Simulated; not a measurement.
**Al16N16F: geometry relaxation (part 1 of 5)**

The run: geometry relaxation of Al16N16F (slab, 33 atoms in the cell). Method and program: DFT PBE, scalar-relativistic, plane waves, PAW, PAW set soft_1, spin-polarised.

The structure derives from an entry of the Crystallography Open Database. The input holds or restrains some coordinates. Forces given for the steps count only the free coordinates. Figures and captions count atoms from 1; the log counts them from 0 in places.

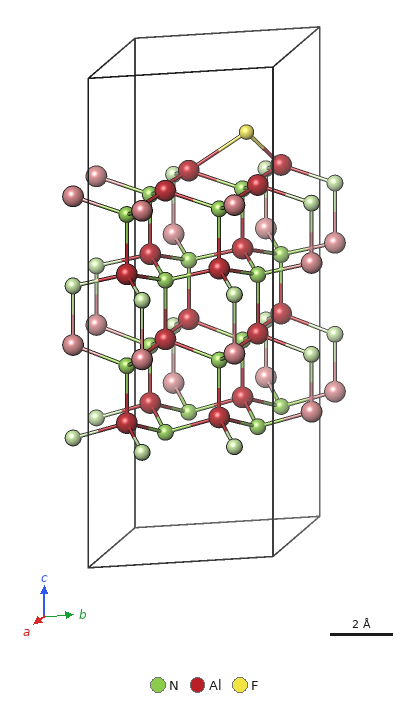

Fig. 1: The input geometry (ball-and-stick view of the cell of the calculation, with the vacuum cut short, seen slightly off an axis; neighbours outside the cell are drawn fainter). An atom can appear more than once, as a periodic image.

### Input file
```yaml
crystal:
  lattice:
    - [6.2595366893, 0.0, 0.0]
    - [-3.1297683446, 5.4209177888, 0.0]
    - [0.0, 0.0, 23.5626209146]
  atoms:
    - { symbol: "N", position: [0.1666666667, 0.3333333333, 0.1697604021] }
    - { symbol: "N", position: [0.1666666667, 0.8333333333, 0.1697604021] }
    - { symbol: "N", position: [0.6666666667, 0.3333333333, 0.1697604021] }
    - { symbol: "N", position: [0.6666666667, 0.8333333333, 0.1697604021] }
    - { symbol: Al, position: [0.3333333333, 0.1666666667, 0.1949840282] }
    - { symbol: Al, position: [0.3333333333, 0.6666666667, 0.1949840282] }
    - { symbol: Al, position: [0.8333333333, 0.1666666667, 0.1949840282] }
    - { symbol: Al, position: [0.8333333333, 0.6666666667, 0.1949840282] }
    - { symbol: "N", position: [0.3333333333, 0.1666666667, 0.276227829] }
    - { symbol: "N", position: [0.3333333333, 0.6666666667, 0.276227829] }
    - { symbol: "N", position: [0.8333333333, 0.1666666667, 0.276227829] }
    - { symbol: "N", position: [0.8333333333, 0.6666666667, 0.276227829] }
    - { symbol: Al, position: [0.1666666667, 0.3333333333, 0.3014514551] }
    - { symbol: Al, position: [0.1666666667, 0.8333333333, 0.3014514551] }
    - { symbol: Al, position: [0.6666666667, 0.3333333333, 0.3014514551] }
    - { symbol: Al, position: [0.6666666667, 0.8333333333, 0.3014514551] }
    - { symbol: "N", position: [0.1666666667, 0.3333333333, 0.385099471] }
    - { symbol: "N", position: [0.1666666667, 0.8333333333, 0.385099471] }
    - { symbol: "N", position: [0.6666666667, 0.3333333333, 0.385099471] }
    - { symbol: "N", position: [0.6666666667, 0.8333333333, 0.385099471] }
    - { symbol: Al, position: [0.3333333333, 0.1666666667, 0.4057058484] }
    - { symbol: Al, position: [0.3333333333, 0.6666666667, 0.4057058484] }
    - { symbol: Al, position: [0.8333333333, 0.1666666667, 0.4057058484] }
    - { symbol: Al, position: [0.8333333333, 0.6666666667, 0.4057058484] }
    - { symbol: "N", position: [0.3333333333, 0.1666666667, 0.4903967409] }
    - { symbol: "N", position: [0.3333333333, 0.6666666667, 0.4903967409] }
    - { symbol: "N", position: [0.8333333333, 0.1666666667, 0.4903967409] }
    - { symbol: "N", position: [0.8333333333, 0.6666666667, 0.4903967409] }
    - { symbol: Al, position: [0.1666666667, 0.3333333333, 0.5119388441] }
    - { symbol: Al, position: [0.1666666667, 0.8333333333, 0.5119388441] }
    - { symbol: Al, position: [0.6666666667, 0.3333333333, 0.5119388441] }
    - { symbol: Al, position: [0.6666666667, 0.8333333333, 0.5119388441] }
    - { symbol: F, position: [0.25, 0.6666666667, 0.565851594], spin: 1.0 }
basis:
  ecutwfc: 420
kpoints:
  mp_grid: { grid: [6, 6, 1] }
hamiltonian:
  xc: pbe
  pseudopotentials: { kind: paw, paw: { folder: soft_1 } }
scf:
  occupations: { method: gaussian, width: 0.05 }
output:
  forces: true
  eigenvalues: true
  populations: true
  write_density: true
  write_potential: true
  elf: true
  volumetric_format: npy
magnetization:
  spin_polarized: true
relax:
  adjacent_minimum: "off"
  f_tol: 0.025
  max_steps: 16
  constraints:
    - { sites: [0, 1, 2, 3, 4, 5, 6, 7, 8, 9, 10, 11, 12, 13, 14, 15, 16, 17, 18, 19, 20, 21, 22, 23, 24, 25, 26, 27, 28, 29, 30, 31] }
    - { sites: [32], fix: xy }
efield:
  axis: 3
  dipole_correction: true
  ramp_width: 0.04
```

Run as:
```bash
dft run input.yaml --threads 4 --pin off --max-ram 12288MiB --backend cpu --events-out ev --progress --plain --runs-dir out
```

### Log
```
Engine: dft, aarch64-unknown-linux-gnu
Pseudopotentials: kind: paw
Pseudopotential: N, paw, valence charge 5, recommended cutoff 420 eV (normal), [file]
Pseudopotential: Al, paw, valence charge 3, recommended cutoff 420 eV (normal), [file]
Pseudopotential: F, paw, valence charge 7, recommended cutoff 420 eV (normal), [file]
Functional definition: PBE
  parameter kappa = 0.804
  parameter beta = 0.06672455060314922
  exchange = pbe_x(kappa = kappa, mu = beta*pi^2/3)
  correlation = pbe_c(beta = beta)
Crystal: 33 atoms, lattice volume = 799.537 Å³
Basis set: ecut = 420 eV, 15643 PW (Γ), exchange–correlation on 90×90×320 points (8 copies of the dense FFT grid, shifted against one another)
Bands: 101, of which v1, the nominal top of the filled ones, is band 68 counted from 1 (67 counted from 0)
Symmetry: 1 space group operations
k-points: 20 of 36 (time reversal used)
Non-local potential: N, projectors of the file, l = 0: 2, l = 1: 2, l = 2: 1
Non-local potential: Al, projectors of the file, l = 0: 2, l = 1: 2, l = 2: 1
Non-local potential: F, projectors of the file, l = 0: 2, l = 1: 2, l = 2: 1
PAW form: soft (Blöchl's): semilocal exchange-correlation on the pseudo side does not see the compensation charge
PAW one-centre angular grid: N, 110 points (default); XC on 64 Gauss nodes
PAW one-centre angular grid: Al, 110 points (default); XC on 64 Gauss nodes
PAW one-centre angular grid: F, 110 points (default); XC on 64 Gauss nodes
Initial density: superposition of atomic densities (neutral atoms: chi_scale 0, normalization atom)
Starting moments: Σ|m| = 1 μB on 1 of 33 sites
Initial wavefunctions: pseudopotential atomic-orbital guess
Functional: x = pbe(κ = 0.804, μ = 0.2195149727645171), c = pbe(β = 0.06672455060314922)
```

Time and hardware: a run of the PBE relaxation behind this (33 atoms in its input) took 17 min of wall time on 4 threads of Arm Neoverse V2, with a peak memory of 3.5 GiB. The host was shared, and the program was a development build.
